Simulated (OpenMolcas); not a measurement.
**Mn²⁺: multiconfigurational calculation**

Mn²⁺, among 4 point charges of −2 e at 1.86 Å, tetrahedron (Td), whose field is part of the energies. Computed at this level: state-averaged SS-CASPT2, IPEA shift 0.25, imaginary shift 0.1 hartree, closed shells 3s 3p correlated, active space 5 electrons in the shell 3d, basis ANO-RCC-VDZP, DKH2 scalar Hamiltonian, spin-orbit coupling by RASSI with atomic mean-field integrals (OpenMolcas).

**Input**
```
&GATEWAY
Coord
1

Mn 0.0 0.0 0.0
Basis=ANO-RCC-VDZP
Group=NoSym
NoMove
AngMom=0.0 0.0 0.0
AMFI
XField
4 Angstrom 0
1.073872 1.073872 1.073872 -2.000000
1.073872 -1.073872 -1.073872 -2.000000
-1.073872 1.073872 -1.073872 -2.000000
-1.073872 -1.073872 1.073872 -2.000000
&SEWARD
&RASSCF
FileOrb=start.orb
Symmetry=1
Spin=6
nActEl=5 0 0
Inactive=9
Ras2=5
CIRoot=1 1 1
SDav=1
CIMx=300
Iter=120 100
PrWF=0.3
OrbListing=Nothing
MaxOrb=0
>>> COPY $Project.JobIph JOB001
&RASSCF
FileOrb=start.orb
Symmetry=1
Spin=4
nActEl=5 0 0
Inactive=9
Ras2=5
CIRoot=24 24 1
SDav=24
CIMx=300
Iter=120 100
PrWF=0.3
OrbListing=Nothing
MaxOrb=0
>>> COPY $Project.JobIph JOB002
&RASSCF
FileOrb=start.orb
Symmetry=1
Spin=2
nActEl=5 0 0
Inactive=9
Ras2=5
CIRoot=75 75 1
SDav=75
CIMx=300
Iter=120 100
PrWF=0.3
OrbListing=Nothing
MaxOrb=0
>>> COPY $Project.JobIph JOB003
&RASSI
NrOfJobIphs=3 1 24 75
1
1 2 3 4 5 6 7 8 9 10 11 12 13 14 15 16 17 18 19 20 21 22 23 24
1 2 3 4 5 6 7 8 9 10 11 12 13 14 15 16 17 18 19 20 21 22 23 24 25 26 27
28 29 30 31 32 33 34 35 36 37 38 39 40 41 42 43 44 45 46 47 48 49 50 51
52 53 54 55 56 57 58 59 60 61 62 63 64 65 66 67 68 69 70 71 72 73 74 75
IphNames
JOB001
JOB002
JOB003
EJob
SpinOrbit
DIPRint=1.0
SOCoupling=1000.0
Subsets=2
Property=9
'ANGMOM' 1 'ANGMOM' 2 'ANGMOM' 3 'MLTPL  1' 1 'MLTPL  1' 2 'MLTPL  1' 3
'AMFI' 1 'AMFI' 2 'AMFI' 3
SOProperty=3
'ANGMOM' 1 'ANGMOM' 2 'ANGMOM' 3
>>> COPY JOB001 $Project.JobIph
&CASPT2
Multistate=1 1
Frozen=5
IPEA=0.25
Imaginary=0.1
MaxIter=60
WThr=0.0 0.3 0.05
PrWF=0.5
NoMix
>>> COPY JOB002 $Project.JobIph
&CASPT2
Multistate=24 1 2 3 4 5 6 7 8 9 10 11 12 13 14 15 16 17 18 19 20 21 22
23 24
NoMult
Frozen=5
IPEA=0.25
Imaginary=0.1
MaxIter=60
WThr=0.0 0.3 0.05
PrWF=0.5
NoMix
>>> COPY JOB003 $Project.JobIph
&CASPT2
Multistate=75 1 2 3 4 5 6 7 8 9 10 11 12 13 14 15 16 17 18 19 20 21 22
23 24 25 26 27 28 29 30 31 32 33 34 35 36 37 38 39 40 41 42 43 44 45 46
47 48 49 50 51 52 53 54 55 56 57 58 59 60 61 62 63 64 65 66 67 68 69 70
71 72 73 74 75
NoMult
Frozen=5
IPEA=0.25
Imaginary=0.1
MaxIter=60
WThr=0.0 0.3 0.05
PrWF=0.5
NoMix
```

The file start.orb holds starting orbitals from an earlier step. A driver script formed the levels outside the program, from RASSI's spin-orbit matrix and the CASPT2 energies (for multi-state variants, the effective Hamiltonian), averaged over the components of each term or state. The log and the time are those of the CASPT2 step.

Command:
```bash
OMP_NUM_THREADS=1 MOLCAS_MEM=1689 MOLCAS_PROJECT=a pymolcas a.inp > a.log  # once for each step of the input, in one work folder
```

**Log (extracts)**
```
--- CASPT2 ---
Orbital specifications:
      -----------------------

      Symmetry species                           1
                                                 a
      Frozen orbitals                            5
      Inactive orbitals                          4
      Active orbitals                            5
      Secondary orbitals                        20
      Deleted orbitals                           0
      Number of basis functions                 34
Type of calculation                        SS-CASPT2
      Fock operator                              state-specific
      IPEA shift                                 0.25
      Real shift                                 0.00
      Imaginary shift                            0.10
      The input orbitals will be transformed to quasi-canonical
Reference energy:       -1161.1812062456
      E2 (Non-variational):      -0.3168026392
      Shift correction:          -0.0003140039
      E2 (Variational):          -0.3171166431
      Total energy:           -1161.4983228887
      Residual norm:              0.0000005343
      Reference weight:           0.93680
      Contributions to the CASPT2 correlation energy
      Active & Virtual Only:         -0.0740497351
      One Inactive Excited:          -0.1530289152
      Two Inactive Excited:          -0.0897239889
::    CASPT2 Root  1     Total energy:  -1161.49832289
--- CASPT2 ---
Orbital specifications:
      -----------------------

      Symmetry species                           1
                                                 a
      Frozen orbitals                            5
      Inactive orbitals                          4
      Active orbitals                            5
      Secondary orbitals                        20
      Deleted orbitals                           0
      Number of basis functions                 34
Type of calculation                        SS-CASPT2
      Fock operator                              state-specific
      IPEA shift                                 0.25
      Real shift                                 0.00
      Imaginary shift                            0.10
      The input orbitals will be transformed to quasi-canonical
Reference energy:       -1161.0425918712
      E2 (Non-variational):      -0.3310400806
      Shift correction:          -0.0005736847
      E2 (Variational):          -0.3316137653
      Total energy:           -1161.3742056366
      Residual norm:              0.0000002144
      Reference weight:           0.93091
      Contributions to the CASPT2 correlation energy
      Active & Virtual Only:         -0.0812576998
      One Inactive Excited:          -0.1589301915
      Two Inactive Excited:          -0.0908521894
Reference energy:       -1161.0425918712
      E2 (Non-variational):      -0.3305891953
      Shift correction:          -0.0005839468
      E2 (Variational):          -0.3311731420
      Total energy:           -1161.3737650133
      Residual norm:              0.0000004823
      Reference weight:           0.93124
      Contributions to the CASPT2 correlation energy
      Active & Virtual Only:         -0.0809495756
      One Inactive Excited:          -0.1588398899
      Two Inactive Excited:          -0.0907997298
::    CASPT2 Root  1     Total energy:  -1161.37420564
::    CASPT2 Root  2     Total energy:  -1161.37376501
::    CASPT2 Root  3     Total energy:  -1161.37457315
::    CASPT2 Root  4     Total energy:  -1161.37378873
::    CASPT2 Root  5     Total energy:  -1161.37370341
::    CASPT2 Root  6     Total energy:  -1161.37364728
::    CASPT2 Root  7     Total energy:  -1161.37172722
::    CASPT2 Root  8     Total energy:  -1161.37320357
::    CASPT2 Root  9     Total energy:  -1161.37333829
::    CASPT2 Root 10     Total energy:  -1161.35639398
::    CASPT2 Root 11     Total energy:  -1161.35691884
::    CASPT2 Root 12     Total energy:  -1161.35700582
::    CASPT2 Root 13     Total energy:  -1161.34829319
::    CASPT2 Root 14     Total energy:  -1161.34835206
::    CASPT2 Root 15     Total energy:  -1161.34843209
::    CASPT2 Root 16     Total energy:  -1161.34761287
::    CASPT2 Root 17     Total energy:  -1161.34762962
::    CASPT2 Root 18     Total energy:  -1161.29391167
::    CASPT2 Root 19     Total energy:  -1161.29391178
::    CASPT2 Root 20     Total energy:  -1161.29386870
::    CASPT2 Root 21     Total energy:  -1161.29285038
::    CASPT2 Root 22     Total energy:  -1161.29311225
::    CASPT2 Root 23     Total energy:  -1161.29221169
::    CASPT2 Root 24     Total energy:  -1161.29221477
--- CASPT2 ---
Orbital specifications:
      -----------------------

      Symmetry species                           1
                                                 a
      Frozen orbitals                            5
      Inactive orbitals                          4
      Active orbitals                            5
      Secondary orbitals                        20
      Deleted orbitals                           0
      Number of basis functions                 34
Type of calculation                        SS-CASPT2
      Fock operator                              state-specific
      IPEA shift                                 0.25
      Real shift                                 0.00
      Imaginary shift                            0.10
      The input orbitals will be transformed to quasi-canonical
Reference energy:       -1160.9836041564
      E2 (Non-variational):      -0.3310288102
      Shift correction:          -0.0006491555
      E2 (Variational):          -0.3316779656
      Total energy:           -1161.3152821221
      Residual norm:              0.0000002312
      Reference weight:           0.93342
      Contributions to the CASPT2 correlation energy
      Active & Virtual Only:         -0.0792281218
      One Inactive Excited:          -0.1664876661
      Two Inactive Excited:          -0.0853130223
Reference energy:       -1160.9836041564
      E2 (Non-variational):      -0.3310532041
      Shift correction:          -0.0006537053
      E2 (Variational):          -0.3317069094
      Total energy:           -1161.3153110658
      Residual norm:              0.0000002168
      Reference weight:           0.93338
      Contributions to the CASPT2 correlation energy
      Active & Virtual Only:         -0.0792357768
      One Inactive Excited:          -0.1665020860
      Two Inactive Excited:          -0.0853153412
::    CASPT2 Root  1     Total energy:  -1161.31528212
::    CASPT2 Root  2     Total energy:  -1161.31531107
::    CASPT2 Root  3     Total energy:  -1161.31536355
::    CASPT2 Root  4     Total energy:  -1161.31684370
::    CASPT2 Root  5     Total energy:  -1161.31567614
::    CASPT2 Root  6     Total energy:  -1161.31600208
::    CASPT2 Root  7     Total energy:  -1161.31604235
::    CASPT2 Root  8     Total energy:  -1161.31837614
::    CASPT2 Root  9     Total energy:  -1161.31815281
::    CASPT2 Root 10     Total energy:  -1161.31800616
::    CASPT2 Root 11     Total energy:  -1161.31610407
::    CASPT2 Root 12     Total energy:  -1161.31621699
::    CASPT2 Root 13     Total energy:  -1161.31514597
::    CASPT2 Root 14     Total energy:  -1161.30721041
::    CASPT2 Root 15     Total energy:  -1161.30713589
::    CASPT2 Root 16     Total energy:  -1161.30767179
::    CASPT2 Root 17     Total energy:  -1161.30538496
::    CASPT2 Root 18     Total energy:  -1161.30525973
::    CASPT2 Root 19     Total energy:  -1161.29842995
::    CASPT2 Root 20     Total energy:  -1161.29994154
::    CASPT2 Root 21     Total energy:  -1161.29991804
::    CASPT2 Root 22     Total energy:  -1161.29996824
::    CASPT2 Root 23     Total energy:  -1161.29494500
::    CASPT2 Root 24     Total energy:  -1161.29500780
::    CASPT2 Root 25     Total energy:  -1161.29495013
::    CASPT2 Root 26     Total energy:  -1161.28106428
::    CASPT2 Root 27     Total energy:  -1161.28104743
::    CASPT2 Root 28     Total energy:  -1161.28096815
::    CASPT2 Root 29     Total energy:  -1161.28037919
::    CASPT2 Root 30     Total energy:  -1161.28009663
```

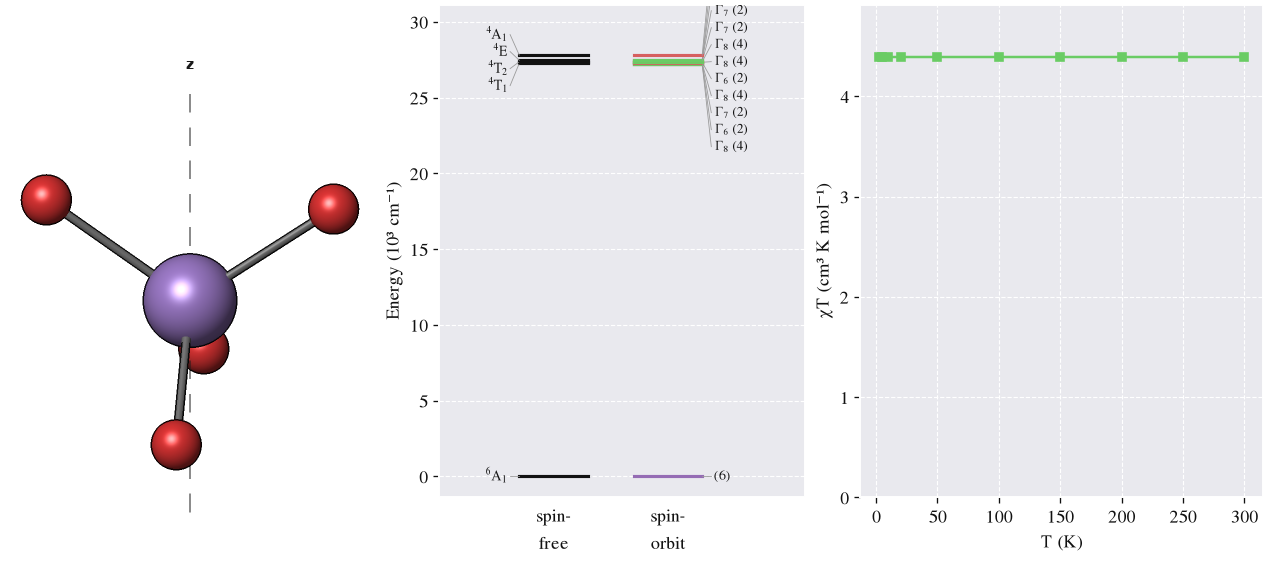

*Mn²⁺ (3d⁵) among 4 point charges of −2 e at 1.86 Å, arranged as: tetrahedron (Td), with its levels and susceptibility. Labels give the representation in O, Td, D4 or D3 as the site allows (double group for half-integer spin) where it could be assigned and, in brackets, the degeneracy; spin-free states, where drawn, share the zero of the spin-orbit levels. Powder susceptibility by Van Vleck's formula.*

The ground level is 6-fold degenerate, 100 % from states of spin multiplicity 6. The next level lies at 27,200 cm⁻¹ (Γ₈). The lowest spin-free state is ⁶A₁, from the free-ion S term. χT is 4.39 cm³ K mol⁻¹ at 2 K and 4.39 at 300 K, an effective moment of 5.92 μB.

**Results in brief**

- outcome: converged
- energy of the lowest spin-free term: −1161.49832 hartree
- energy of the lowest spin-orbit level: −1161.49840 hartree
- CASPT2 correlation energy: −0.3171 hartree
- largest spread among components of a term: 197.7 cm⁻¹
- lowest reference weight: 0.921
- hardware: 1 thread of Arm Neoverse V2, 24 GiB of memory available, shared host
- wall time: 8.3 s

**Remarks**

The components of ⁴T2, which symmetry makes degenerate, are split by 198 cm⁻¹ in CASPT2, and those of 11 more by over 50 cm⁻¹. This is an artefact; the levels of such states rest on averages and are uncertain by about as much. Caveats: point charges lack covalency, field too small at true ligand charges.
